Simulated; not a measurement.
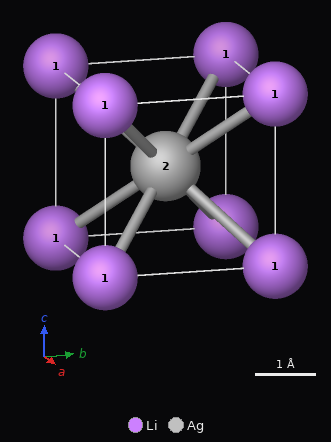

**Figure 1.** The structure as given in the input (ball-and-stick view of the cell of the calculation, seen slightly off an axis; atoms are numbered from 1 in the order of the input). Near neighbours in the crystal (not all of them lie inside the picture): Li has 8 Ag at 2.60 Å; Ag has 8 Li at 2.60 Å.

**Run report: LiAg, elastic-constant calculation**

The run: elastic-constant calculation of LiAg (2 atoms in the cell). Method and program: DFT, PBEsol, PAW with the program's default frozen-core files, scalar-relativistic; elastic constants from stresses of strained cells, no spin polarisation.

The structure derives from an entry of the Crystallography Open Database. It belongs to a series of runs on one base structure; here: under 7 GPa. Figures and captions count atoms from 1; the log counts them from 0 in places.

Log
```
Engine: dft, aarch64-unknown-linux-gnu
Pseudopotentials: kind: paw
Pseudopotential: Li, paw, valence charge 3, recommended cutoff 420 eV (normal), Li.paw
Pseudopotential: Ag, paw, valence charge 19, recommended cutoff 420 eV (normal), Ag.paw
Functional definition: PBEsol
  exchange = pbesol_x
  correlation = pbesol_c
Crystal: 2 atoms, lattice volume = 26.979 Å³
Basis set: ecut = 420 eV, 515 PW (Γ), exchange–correlation on 48×48×48 points (8 copies of the dense FFT grid, shifted against one another)
Bands: 15, of which v1, the nominal top of the filled ones, is band 11 counted from 1 (10 counted from 0)
Symmetry: 48 space group operations
Space group: Pm-3m (ITA 221), of the structure as read, at distance tolerance 3.0e-5 Å
k-points: 165 of 4096
Non-local potential: Li, projectors of the file, l = 0: 3, l = 1: 2, l = 2: 1
Non-local potential: Ag, projectors of the file, l = 0: 3, l = 1: 2, l = 2: 2, l = 3: 1
PAW form: soft (Blöchl's): semilocal exchange-correlation on the pseudo side does not see the compensation charge
PAW frozen core: Ag, regenerated for the run's functional, and the local potential with it (the file was generated under x = pbe(κ = 0.804, μ = 0.2195149727645171), c = pbe(β = 0.06672455060314922))
PAW one-centre angular grid: Li, 110 points (default); XC on 64 Gauss nodes
PAW one-centre angular grid: Ag, 590 points (default); XC on 64 Gauss nodes
Initial density: superposition of atomic densities (neutral atoms: chi_scale 0, normalization atom), corrected by the library's trained network
Initial wavefunctions: pseudopotential atomic-orbital guess
Functional: x = pbesol(κ = 0.804, μ = 0.12345679012345678), c = pbesol(β = 0.046)
SCF iter   1: F=—  HF=-7725.570603 eV  |F-HF|=—  |Δ(HF+E_count)|=         —  Δρ=6.52e-3  dr2=1.06e-2  ethr=1.77e-3  ⟨swp⟩=4.4  Hψ=11037  notcnv=0
preconditioner: auto → none  [metal: Δε(μ)=0.023 eV  Ē_g=11.858 eV  σ=0.100 eV  W_gap=0.06  n_scr=6 (ndim 8)  ℏωp=24.8 eV  f_vac=0.000  D(μ)=0.61/eV (n_scr^D=0)  sad-step TF]
SCF iter   2: F=—  HF=-7725.567430 eV  |F-HF|=—  |Δ(HF+E_count)|=   3.17e-3  Δρ=1.48e-3  dr2=3.85e-4  ethr=4.84e-5  ⟨swp⟩=2.5  Hψ=5277  notcnv=0
SCF iter   3: F=—  HF=-7725.567206 eV  |F-HF|=—  |Δ(HF+E_count)|=   2.24e-4  Δρ=4.82e-4  dr2=2.28e-5  ethr=1.75e-6  ⟨swp⟩=2.6  Hψ=3443  notcnv=0  defer=2
SCF iter   4: F=—  HF=-7725.567197 eV  |F-HF|=—  |Δ(HF+E_count)|=   9.13e-6  Δρ=1.07e-4  dr2=2.93e-6  ethr=1.04e-7  ⟨swp⟩=2.5  Hψ=4348  notcnv=0  defer=2
SCF iter   5: F=—  HF=-7725.567198 eV  |F-HF|=—  |Δ(HF+E_count)|=   7.15e-7  Δρ=9.38e-6  dr2=6.85e-9  ethr=1.33e-8  ⟨swp⟩=2.3  Hψ=3794  notcnv=0  defer=2
SCF iter   6: F=—  HF=-7725.567195 eV  |F-HF|=—  |Δ(HF+E_count)|=   2.72e-6  Δρ=9.13e-7  dr2=2.31e-10  ethr=3.12e-11  ⟨swp⟩=2.1  Hψ=3805  notcnv=0  defer=2
SCF iter   7: F=—  HF=-7725.567195 eV  |F-HF|=—  |Δ(HF+E_count)|=  1.46e-11  Δρ=4.36e-8  dr2=2.05e-13  ethr=1.05e-12  ⟨swp⟩=2.4  Hψ=4181  notcnv=0  defer=2
SCF iter   8: F=-7725.567195 eV  HF=-7725.567195 eV  |F-HF|=0.00e0  |Δ(HF+E_count)|=    0.00e0  Δρ=5.46e-9  dr2=6.42e-15  ethr=1.00e-12  ⟨swp⟩=3.8  Hψ=7083  notcnv=0
SCF 1 converged in 8 iterations: F = -7725.567195 eV  dr2 = 6.42e-15
  greatest PAW one-centre occupation: 1.001 electrons in one spin orbital (limit 2), on the Ag atom at site 1 (counted from 0), in its partial waves of l = 0
Crystal: 2 atoms, lattice volume = 26.844 Å³
Basis set: ecut = 420 eV, 505 PW (Γ), exchange–correlation on 48×48×48 points (8 copies of the dense FFT grid, shifted against one another)
Symmetry: 16 space group operations
k-points: 405 of 4096
Initial density: handed on by an earlier stage of this run
Initial wavefunctions: those handed on with the density
iter 1 solved again at ethr=9.47e-7 eV; its pass at ethr=3.10e-3 eV (dr2=2.08e-4 eV) is discarded
SCF iter   1: F=—  HF=-7725.561208 eV  |F-HF|=—  |Δ(HF+E_count)|=         —  Δρ=7.33e-4  dr2=1.88e-4  ethr=9.47e-7  ⟨swp⟩=2.2  Hψ=36062  notcnv=0
preconditioner: auto → none  [metal: Δε(μ)=0.009 eV  Ē_g=11.956 eV  σ=0.100 eV  W_gap=0.02  n_scr=6 (ndim 8)  ℏωp=24.8 eV  f_vac=0.000  D(μ)=0.61/eV (n_scr^D=0)]
SCF iter   2: F=—  HF=-7725.561181 eV  |F-HF|=—  |Δ(HF+E_count)|=   2.67e-5  Δρ=6.06e-4  dr2=7.01e-5  ethr=8.56e-7  ⟨swp⟩=2.0  Hψ=8571  notcnv=0
SCF iter   3: F=—  HF=-7725.561161 eV  |F-HF|=—  |Δ(HF+E_count)|=   1.99e-5  Δρ=1.43e-4  dr2=2.86e-6  ethr=3.19e-7  ⟨swp⟩=2.2  Hψ=9020  notcnv=0
SCF iter   4: F=—  HF=-7725.561162 eV  |F-HF|=—  |Δ(HF+E_count)|=   4.39e-7  Δρ=1.74e-5  dr2=2.92e-8  ethr=1.30e-8  ⟨swp⟩=2.6  Hψ=10116  notcnv=0
SCF iter   5: F=—  HF=-7725.561155 eV  |F-HF|=—  |Δ(HF+E_count)|=   6.77e-6  Δρ=1.30e-6  dr2=1.78e-10  ethr=1.33e-10  ⟨swp⟩=2.1  Hψ=10520  notcnv=0
SCF iter   6: F=—  HF=-7725.561155 eV  |F-HF|=—  |Δ(HF+E_count)|=  5.28e-11  Δρ=1.30e-7  dr2=3.10e-12  ethr=8.08e-13 (applied; sched 1.00e-12)  ⟨swp⟩=2.1  Hψ=10403  notcnv=0
SCF iter   7: F=-7725.561155 eV  HF=-7725.561155 eV  |F-HF|=1.82e-12  |Δ(HF+E_count)|=  1.82e-12  Δρ=1.06e-8  dr2=1.54e-14  ethr=1.00e-12  ⟨swp⟩=4.0  Hψ=19203  notcnv=0
SCF 2 converged in 7 iterations: F = -7725.561155 eV  dr2 = 1.54e-14
Crystal: 2 atoms, lattice volume = 27.114 Å³
iter 1 solved again at ethr=1.57e-10 eV; its pass at ethr=3.10e-3 eV (dr2=3.46e-8 eV) is discarded
SCF iter   1: F=—  HF=-7725.572875 eV  |F-HF|=—  |Δ(HF+E_count)|=         —  Δρ=3.89e-5  dr2=3.65e-8  ethr=1.57e-10  ⟨swp⟩=2.3  Hψ=35980  notcnv=0
preconditioner: auto → none  [metal: Δε(μ)=0.008 eV  Ē_g=11.881 eV  σ=0.100 eV  W_gap=0.02  n_scr=6 (ndim 8)  ℏωp=24.7 eV  f_vac=0.000  D(μ)=0.61/eV (n_scr^D=0)]
SCF iter   2: F=—  HF=-7725.572877 eV  |F-HF|=—  |Δ(HF+E_count)|=   1.81e-6  Δρ=2.01e-5  dr2=1.11e-8  ethr=1.57e-10  ⟨swp⟩=2.0  Hψ=8758  notcnv=0
SCF iter   3: F=—  HF=-7725.572877 eV  |F-HF|=—  |Δ(HF+E_count)|=   3.80e-8  Δρ=1.18e-5  dr2=2.24e-9  ethr=5.04e-11  ⟨swp⟩=2.3  Hψ=9441  notcnv=0
SCF iter   4: F=—  HF=-7725.572877 eV  |F-HF|=—  |Δ(HF+E_count)|=   1.95e-8  Δρ=5.16e-6  dr2=4.04e-10  ethr=1.02e-11  ⟨swp⟩=1.1  Hψ=6098  notcnv=0
SCF iter   5: F=—  HF=-7725.572877 eV  |F-HF|=—  |Δ(HF+E_count)|=   4.40e-9  Δρ=1.11e-6  dr2=1.88e-11  ethr=1.84e-12  ⟨swp⟩=2.1  Hψ=7844  notcnv=0
SCF iter   6: F=—  HF=-7725.572877 eV  |F-HF|=—  |Δ(HF+E_count)|=  2.12e-10  Δρ=1.17e-7  dr2=2.00e-13  ethr=8.56e-14 (applied; sched 1.00e-12)  ⟨swp⟩=2.6  Hψ=8718  notcnv=0  defer=7
SCF iter   7: F=-7725.572877 eV  HF=-7725.572877 eV  |F-HF|=1.82e-12  |Δ(HF+E_count)|=  2.73e-12  Δρ=6.12e-9  dr2=6.70e-16  ethr=1.00e-12  ⟨swp⟩=3.7  Hψ=17805  notcnv=0
SCF 3 converged in 7 iterations: F = -7725.572877 eV  dr2 = 6.70e-16
Basis set: ecut = 420 eV, 511 PW (Γ), exchange–correlation on 48×48×48 points (8 copies of the dense FFT grid, shifted against one another)
Symmetry: 8 space group operations
k-points: 657 of 4096
iter 1 solved again at ethr=1.15e-7 eV; its pass at ethr=3.10e-3 eV (dr2=2.53e-5 eV) is discarded
SCF iter   1: F=—  HF=-7725.567093 eV  |F-HF|=—  |Δ(HF+E_count)|=         —  Δρ=1.06e-4  dr2=1.65e-6  ethr=1.15e-7  ⟨swp⟩=2.2  Hψ=57870  notcnv=0
preconditioner: auto → none  [metal: Δε(μ)=0.002 eV  Ē_g=11.928 eV  σ=0.100 eV  W_gap=0.01  n_scr=6 (ndim 8)  ℏωp=24.8 eV  f_vac=0.000  D(μ)=0.61/eV (n_scr^D=0)]
SCF iter   2: F=—  HF=-7725.567092 eV  |F-HF|=—  |Δ(HF+E_count)|=   8.08e-7  Δρ=4.87e-5  dr2=3.03e-7  ethr=7.49e-9  ⟨swp⟩=1.6  Hψ=12476  notcnv=0
SCF iter   3: F=—  HF=-7725.567092 eV  |F-HF|=—  |Δ(HF+E_count)|=   2.12e-8  Δρ=4.85e-6  dr2=1.95e-9  ethr=1.38e-9  ⟨swp⟩=2.1  Hψ=16666  notcnv=0
SCF iter   4: F=—  HF=-7725.567092 eV  |F-HF|=—  |Δ(HF+E_count)|=  8.44e-10  Δρ=1.98e-6  dr2=1.06e-9  ethr=8.86e-12  ⟨swp⟩=2.2  Hψ=14566  notcnv=0
SCF iter   5: F=—  HF=-7725.567092 eV  |F-HF|=—  |Δ(HF+E_count)|=  2.86e-10  Δρ=1.51e-7  dr2=3.75e-12  ethr=4.81e-12  ⟨swp⟩=2.1  Hψ=13589  notcnv=0
SCF iter   6: F=—  HF=-7725.567092 eV  |F-HF|=—  |Δ(HF+E_count)|=  9.09e-13  Δρ=5.02e-8  dr2=1.89e-13  ethr=1.70e-14 (applied; sched 1.00e-12)  ⟨swp⟩=2.6  Hψ=16995  notcnv=0  defer=10
SCF iter   7: F=-7725.567092 eV  HF=-7725.567092 eV  |F-HF|=9.09e-13  |Δ(HF+E_count)|=  9.09e-13  Δρ=2.78e-9  dr2=1.32e-15  ethr=1.00e-12  ⟨swp⟩=4.0  Hψ=28457  notcnv=0
SCF 4 converged in 7 iterations: F = -7725.567092 eV  dr2 = 1.32e-15
iter 1 solved again at ethr=8.98e-12 eV; its pass at ethr=3.10e-3 eV (dr2=1.98e-9 eV) is discarded
SCF iter   1: F=—  HF=-7725.567090 eV  |F-HF|=—  |Δ(HF+E_count)|=         —  Δρ=6.42e-6  dr2=1.64e-9  ethr=8.98e-12  ⟨swp⟩=2.8  Hψ=60723  notcnv=0
SCF iter   2: F=—  HF=-7725.567092 eV  |F-HF|=—  |Δ(HF+E_count)|=   1.64e-6  Δρ=3.14e-6  dr2=3.60e-10  ethr=7.46e-12  ⟨swp⟩=2.0  Hψ=14619  notcnv=0
SCF iter   3: F=—  HF=-7725.567092 eV  |F-HF|=—  |Δ(HF+E_count)|=   1.09e-9  Δρ=1.61e-6  dr2=1.28e-10  ethr=1.64e-12  ⟨swp⟩=2.1  Hψ=14001  notcnv=0
SCF iter   4: F=—  HF=-7725.567092 eV  |F-HF|=—  |Δ(HF+E_count)|=  3.40e-10  Δρ=1.87e-7  dr2=2.20e-12  ethr=5.82e-13 (applied; sched 1.00e-12)  ⟨swp⟩=2.1  Hψ=13711  notcnv=0  defer=1
SCF iter   5: F=-7725.567092 eV  HF=-7725.567092 eV  |F-HF|=0.00e0  |Δ(HF+E_count)|=  5.46e-12  Δρ=2.46e-8  dr2=4.40e-14  ethr=1.00e-12  ⟨swp⟩=2.9  Hψ=36036  notcnv=0
SCF 5 converged in 5 iterations: F = -7725.567092 eV  dr2 = 4.40e-14
SCF converged after 8 iterations
Free energy (F): -7725.567195 eV
Harris-Foulkes:  -7725.567195 eV  (|F-HF|=0.00e0)
Internal energy: -7725.547544 eV  (E = F + TS)
E sigma→0 (E₀):  -7725.557370 eV
Entropy (-TS):   -0.019651 eV (-9.825 meV/atom)
Fermi energy:    12.513757 eV
--- Per-component energies (eV) ---
  E_band       = -388.386575
  E_kinetic    = 552.080154
  E_local      = -2758.333314  (includes V_loc(G=0)·N_el)
  E_nonlocal   = 48.294536
  E_hartree    = 1220.873187
  E_xc         = -195.619961
  E_vxc        = -249.897376  (∫ρ·V_xc dr)
  E_paw        = -3853.605252  (= ΣΔE_a)
  E_vpaw       = -422.277276  (= ΣTr[D̂ρ^β])
  E_aug_tail   = 0.000321  (compensation charges beyond the density's cutoff)
  E_ewald      = -2739.559955
  E_core_change = 0.322739  (= ΣΔE_core)
  E_smearing   = -0.019651  (= −TS)
  E_closure    = -0.000000  (closes the sum)
  Σ components = -7725.567195   (vs F -7725.567195, Δ=0.00e0)
--- Forces (eV/Å), atoms counted from 1 ---
  atom   1  Li     0.00000000     0.00000000     0.00000000
  atom   2  Ag    -0.00000000    -0.00000000     0.00000000
  max |Σ_I F_I| component: 1.68e-29 eV/Å
--- Stress (GPa, compression-positive) ---
        6.958050      -0.000000       0.000000
       -0.000000       6.958050       0.000000
        0.000000       0.000000       6.958050
  P = ⅓ Tr σ = 6.9581 GPa (69.581 kbar)
--- Band table (eV; the first three rows and the last of 165) ---
  k-point 0: bands = ["-79.8189", "-43.2828", "-43.2828", "-43.2828", "-32.3489", "5.7242", "6.5875", "6.5875", "8.4796", "8.4796", "8.4796", "19.9418", "19.9418", "19.9418", "25.3305"]
  k-point 1: bands = ["-79.8187", "-43.2850", "-43.2827", "-43.2827", "-32.3485", "5.7821", "6.5962", "6.6228", "8.4491", "8.4491", "8.4821", "19.5019", "20.0467", "20.0467", "25.3046"]
  k-point 2: bands = ["-79.8184", "-43.2912", "-43.2822", "-43.2822", "-32.3471", "5.9325", "6.6213", "6.7494", "8.3639", "8.3639", "8.4893", "18.4771", "20.3552", "20.3552", "25.2291"]
  k-point 164: bands = ["-79.8091", "-43.3287", "-43.3287", "-43.3287", "-32.3196", "6.5742", "6.5742", "6.5742", "9.1219", "9.1219", "17.2595", "17.2595", "17.2595", "19.5766", "19.5766"]
--- Elastic constants: 2 strain directions × 2 members + reference (group order 48) ---
  dense FFT box of the reference and of every strained cell: 24×24×24
  strains applied: 11, 23; error gains: componentwise 1.00 (the most a stress slope's error grows in a printed constant), spectral 1.73 (1 for all six strains in a standard setting)
  C = ∂σ_k/∂η_j (tension-positive GPa; Voigt order 11 22 33 23 13 12):
        84.402     79.192     79.192     -0.000     -0.000     -0.000
        79.192     84.402     79.192     -0.000     -0.000     -0.000
        79.192     79.192     84.402     -0.000     -0.000     -0.000
        -0.000     -0.000      0.000     44.881     -0.000      0.000
         0.000      0.000     -0.000      0.000     44.881      0.000
        -0.000      0.000     -0.000      0.000      0.000     44.881
  reference stress σ⁰ (GPa):     -6.958     -6.958     -6.958     -0.000     -0.000      0.000
  C* (energy form; C + prestress term) asymmetry max|C*_kj − C*_jk| = 2.842e-14 GPa — a small one proves nothing (zero by symmetry where the batch's group is 432, −43m or m−3m); a large one is finite-difference/SCF noise where every solve meets its electron count
  moduli (Voigt/Reuss/Hill, GPa): K = 80.93/80.93/80.93   G = 27.97/5.99/16.98   E = 47.61   ν = 0.402
  mechanically stable: yes (min eigenvalue of sym C = 5.21 GPa)
  strain η (Voigt 11):  stress-route row diagonal C_11 = 84.40 GPa, energy-path curvature d²(F+E_count+ΔE)/dδ²/Ω₀ = 84.38 GPa
         δ    σ_11 (GPa)             F (eV)   n_scf  n_hpsi   n_pw
    -5.000e-3      -7.3882       -7725.5611549       7  109353    552   relax 0 steps, max|allowed force component| 3.81e-28 eV/Å
     5.000e-3      -6.5442       -7725.5728769       7  100110    552   relax 0 steps, max|allowed force component| 1.04e-28 eV/Å
  strain η (Voigt 23):  stress-route row diagonal C_44 = 44.88 GPa, energy-path curvature d²(F+E_count+ΔE)/dδ²/Ω₀ = 48.36 GPa
         δ    σ_23 (GPa)             F (eV)   n_scf  n_hpsi   n_pw
    -5.000e-3      -0.2244       -7725.5670920       7  169465    552   relax 0 steps, max|allowed force component| 4.93e-32 eV/Å
     5.000e-3       0.2244       -7725.5670920       5  147950    552   relax 0 steps, max|allowed force component| 1.26e-29 eV/Å
```

The run was set up as follows.

Input
```yaml
crystal:
  lattice:
    - [2.99923614429, 0.0, 0.0]
    - [0.0, 2.99923614429, 0.0]
    - [0.0, 0.0, 2.99923614429]
  atoms:
    - { symbol: Li, position: [0.0, 0.0, 0.0] }
    - { symbol: Ag, position: [0.5, 0.5, 0.5] }
kpoints:
  mp_grid: { grid: [16, 16, 16] }
scf:
  occupations: { method: fermi_dirac, width: 0.1 }
hamiltonian:
  xc: pbesol
  pseudopotentials: { kind: paw }
elastic:
  mode: relaxed_ion
  stencil: two_point
  amplitude: 0.005
```

Command:
```bash
dft run input.yaml --threads 1 --pin off --max-ram 3072MiB --backend cpu --events-out ev --progress --plain --runs-dir out
```

Key numbers

| quantity | value |
| --- | --- |
| outcome | converged |
| space group (tolerance 0.01 Å) | Pm-3m (221) |
| electrons treated | 22 |
| free energy | −7725.5672 eV |
| Fermi energy | 12.514 eV |
| pressure | 6.96 GPa |
| largest force (length of the vector) | under 0.001 eV/Å |
| hardware | 1 thread of Arm Neoverse V2, 24 GiB of memory available, shared host |
| wall time | 46 s |
| peak memory | 0.51 GiB |

Remarks

The cell is under a pressure of 7.0 GPa at this level, so it is not at its equilibrium volume.
